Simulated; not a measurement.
# AlFH₃Sb: trial inputs and their diagnosis

3 inputs were typed for AlFH₃Sb. Each is run as it stands; the log then has to tell whether the result can be used.

Computed with an electronic-structure code, Gaussian basis. Level: the settings change from run to run.

1 further run of the same task is left out (for a known fault of the program).

**1. The molecule**

The geometry comes from an earlier relaxation with PBE0-D4 in a triple-zeta def2 set; it is a stationary point. Sb takes a core potential in def2 sets; no spin-orbit term is included.

SMILES `[F][AlH][SbH2]`, 6 atoms, charge 0, spin multiplicity 1.

Atoms are counted from 1 here; the program's logs count them from 0.

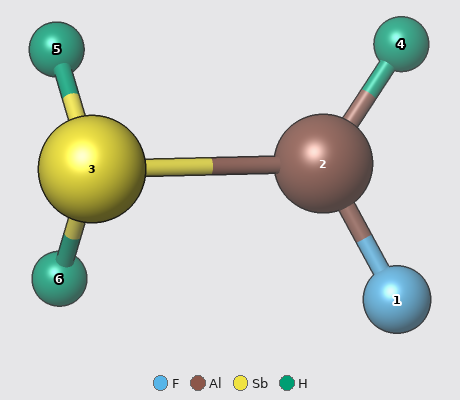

The structure; fluorine blue, aluminium brown, antimony yellow, hydrogen teal; atoms are numbered from 1 in the order of the file.

**2. Try 1**

in.yaml reads:

```yaml
crystal:
  periodic: [false, false, false]
  atoms:
    - {symbol: F, position_ang: [-1.030914, -1.707058, 1.183057]}
    - {symbol: Al, position_ang: [-0.504310, -1.082566, 0.093610]}
    - {symbol: Sb, position_ang: [1.366351, 1.103755, 0.335620]}
    - {symbol: H, position_ang: [-0.490569, -1.789263, -1.619503]}
    - {symbol: H, position_ang: [0.757778, 1.559205, -1.145663]}
    - {symbol: H, position_ang: [-0.146268, 1.758533, 0.919189]}
basis:
  gaussian: {orbitals: "6-311G**"}
hamiltonian: {xc: {name: revPBE0}, dispersion: d4}
accuracy: high
output: {forces: true}
```

Launch:

```console
> dft run in.yaml --threads 2 --pin off --events-out ev --progress --plain --max-ram 4352MiB
```

Log:

```text
Error: <dir> can't be read: No such file or directory (os error 2)
```

It took 0.05 s on 2 threads of Intel Xeon Platinum 8259CL at 2.50GHz, shared host.

Diagnosis: Nothing was computed: the input was turned down at the start. It says: «<dir> can't be read: No such file or directory (os error 2)» The program finds no basis under the name given. Remedy: choose a basis that the program's library holds for every element. Its coordinates are also moved off the relaxed structure.

**3. Try 2**

in.yaml reads:

```yaml
crystal:
  periodic: [false, false, false]
  atoms:
    - {symbol: F, position_ang: [-1.114571, -1.632440, 1.262318]}
    - {symbol: Al, position_ang: [-0.336098, -1.039295, -0.069796]}
    - {symbol: Sb, position_ang: [1.279882, 1.003655, 0.334777]}
    - {symbol: H, position_ang: [-0.594815, -1.800718, -1.431681]}
    - {symbol: H, position_ang: [0.842128, 1.591991, -1.209922]}
    - {symbol: H, position_ang: [-0.034426, 1.812905, 1.068103]}
basis:
  gaussian: {orbitals: STO-3G, fitting: {mean_field: cc-pVTZ-jkfit}, nuclear_model: gaussian, point_charges: [{charge: 1.00, position_ang: [5.220, 0.752, 0.673]}]}
hamiltonian: {xc: {name: PBE1PBE}, dispersion: d4}
scf: {lower_state_search: full}
output: {forces: true}
```

Same command.

Log:

```text
Error: YAML parse error: error: line 12 column 19: hamiltonian.xc: no functional is named "PBE1PBE"; the names, which are not case-sensitive, are SVWN5, SPW92, PBE, PBE0, PBEsol, revPBE, revPBE0, RPBE, rPW86-PBE, HSE06, wPBEh, LC-wPBE, HISS, HF, BLYP, B3LYP, B3LYP5, BHLYP, CAM-B3LYP, r2SCAN, r2SCANh, r2SCAN0, r2SCAN50, B97, wB97, wB97X, wB97X-V, B97M-V, wB97M-V, B2PLYP, B2GP-PLYP, PBE0-DH, PBE-QIDH
  --> <input>:12:19
   |
10 | basis:
11 |   gaussian: {orbitals: STO-3G, fitting: {mean_field: cc-pVTZ-jkfit}, nuclear_model:…
12 | hamiltonian: {xc: {name: PBE1PBE}, dispersion: d4}
   |                   ^ hamiltonian.xc: no functional is named "PBE1PBE"; the names, which are not case-sensitive, are SVWN5, SPW92, PBE, PBE0, PBEsol, revPBE, revPBE0, RPBE, rPW86-PBE, HSE06, wPBEh, LC-wPBE, HISS, HF, BLYP, B3LYP, B3LYP5, BHLYP, CAM-B3LYP, r2SCAN, r2SCANh, r2SCAN0, r2SCAN50, B97, wB97, wB97X, wB97X-V, B97M-V, wB97M-V, B2PLYP, B2GP-PLYP, PBE0-DH, PBE-QIDH
13 | scf: {lower_state_search: full}
14 | output: {forces: true}
   |
```

Wall time 0.05 s (2 threads of Intel Xeon Platinum 8259CL at 2.50GHz, shared host).

Diagnosis: Refused before any calculation. The method's name isn't one that the program takes here. To mend it, name a functional that the program knows, and remove the point charge.

**4. Try 3**

in.yaml reads:

```yaml
crystal:
  periodic: [false, false, false]
  atoms:
    - {symbol: F, position_ang: [-1.114571, -1.632440, 1.262318]}
    - {symbol: Al, position_ang: [-0.336098, -1.039295, -0.069796]}
    - {symbol: Sb, position_ang: [1.279882, 1.003655, 0.334777]}
    - {symbol: H, position_ang: [-0.594815, -1.800718, -1.431681]}
    - {symbol: H, position_ang: [0.842128, 1.591991, -1.209922]}
    - {symbol: H, position_ang: [-0.034426, 1.812905, 1.068103]}
basis:
  gaussian: {orbitals: def2-mTZVP, fitting: {mean_field: def2-universal-jkfit}, final_grid: {core_spheres: 8, valence_spheres: 7, degree: 23}}
total_charge: -2
hamiltonian: {xc: {name: wB97M-V}}
output: {forces: true}
```

The command is unchanged.

Log (excerpt; [...] marks lines left out):

```text
Functional definition: wB97M-V
  name "wB97M-V"
  cite "Mardirossian & Head-Gordon, J. Chem. Phys. 144, 214110 (2016) doi:10.1063/1.4952647"
  cite "Becke, J. Chem. Phys. 107, 8554 (1997) doi:10.1063/1.475007"
  cite "Vydrov & Van Voorhis, J. Chem. Phys. 133, 244103 (2010) doi:10.1063/1.3521275"
  # Of w^i u^j: cxij and so on, Table III.
[...]
  gx(w, u) = 1 - cx + cx01*u + cx10*w
  gss(w, u) = css00 + css04*u^4 + css10*w + css20*w^2 + css43*w^4*u^3
  gos(w, u) = cos00 + cos10*w + (cos20 + cos21*u)*w^2 + (cos60 + cos61*u)*w^6
[...]
      + integral(e_c_pw_mod_opposite_spin*gos(b97_w_opposite, b97_u_opposite)) + vv10(b, c)
477 factors; integrals over basis functions are off by at most 1.6e0 eV
477 factors; integrals over basis functions are off by at most 6.1e-7 eV
[...]
mean field -15895.09557652 eV, -584.1339883543 hartree, gradient 2.9e-5 eV, S^2 0.000000; 4 other end points of the search recorded, 0 dependent functions left out
[...]
reference -15895.09562720 eV, -584.1339902168 hartree; 25, 25 occupied and 61, 61 virtual orbitals, 477 factors
Total energy: -15895.09562720 eV, -584.1339902168 hartree
Atom 0 at    -1.114571    -1.632440     1.262318 Å, force    -0.799566    -1.098709     2.081713 eV/Å
Atom 1 at    -0.336098    -1.039295    -0.069796 Å, force     0.686231     0.771092    -2.068227 eV/Å
Atom 2 at     1.279882     1.003655     0.334777 Å, force     0.500967    -0.899839     0.033914 eV/Å
Atom 3 at    -0.594815    -1.800718    -1.431681 Å, force     0.094614    -0.296732    -0.354037 eV/Å
Atom 4 at     0.842128     1.591991    -1.209922 Å, force     0.028671     0.121056    -0.255208 eV/Å
Atom 5 at    -0.034426     1.812905     1.068103 Å, force    -0.510916     1.403132     0.561845 eV/Å
Dipole moment:     1.010926     1.340676     0.539452 e Å
```

Run time: 8.5 s. Hardware: 2 threads of Intel Xeon Platinum 8259CL at 2.50GHz, shared host.

**Diagnosis.** It ended without an error, which proves nothing about the input. The charge is far from anything that the molecule holds. It asks for charge -2; the species has 0. Its energy belongs to another ion. Cure: type the charge that the molecule really has.

**5. Summary**

```tsv
try	level	ended	cause	time
1	revPBE0/6-311G**	refused	the program finds no basis under the name given	0.05 s
2	PBE1PBE/STO-3G	refused	the method's name isn't one that the program takes here	0.05 s
3	wB97M-V/def2-mTZVP	converged	the charge is far from anything that the molecule holds	8.5 s
```

2 refused, 1 converged. A refusal costs next to no computing time. The dangerous case is the input that converges on a wrong geometry, charge, spin, basis or grid: often only a look at the input shows it.
